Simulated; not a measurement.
# Relaxation around a Th vacancy in ThTi₂O₆

A Th vacancy in ThTi₂O₆, a crystal with space group C2/m: charge state −4, in a supercell of 35 atoms. The atoms were relaxed with PBEsol.

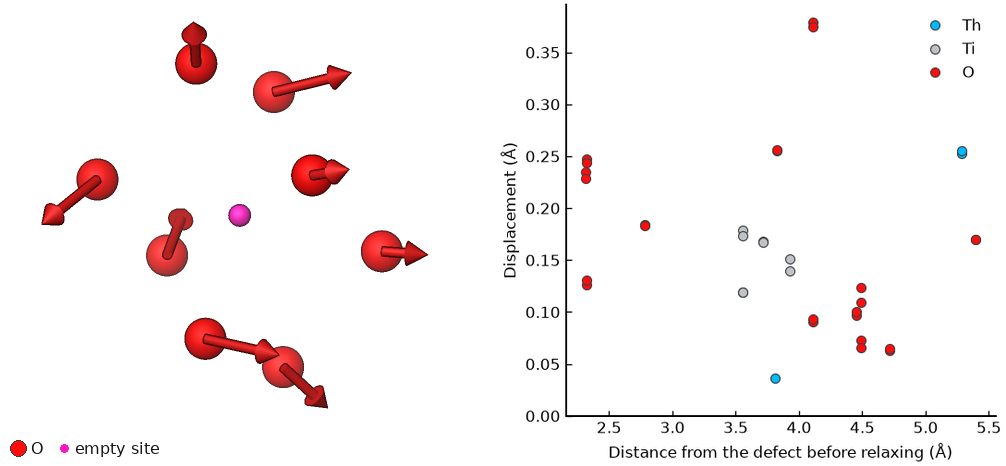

Left: the surroundings of the defect before relaxing, with arrows 6 times as long as the displacements. Right: how far each atom moves.

The nearest neighbours of the empty site are six O. Their distance from it grows from 2.32 to 2.42 Å on average. They don't all do so alike: afterwards they lie between 2.37 and 2.45 Å away. Most of their motion is sideways. The largest displacement is 0.38 Å; beyond 3.8 Å, half the shortest distance between a defect and its periodic image, no atom moves by more than 0.38 Å.

Run time: 47 s on 4 threads of Arm Neoverse V1, shared host (relaxation of atoms, PBEsol, Th3Ti8O24, 35 atoms, charge -4, k-mesh 1×1×1, cutoff 420 eV).
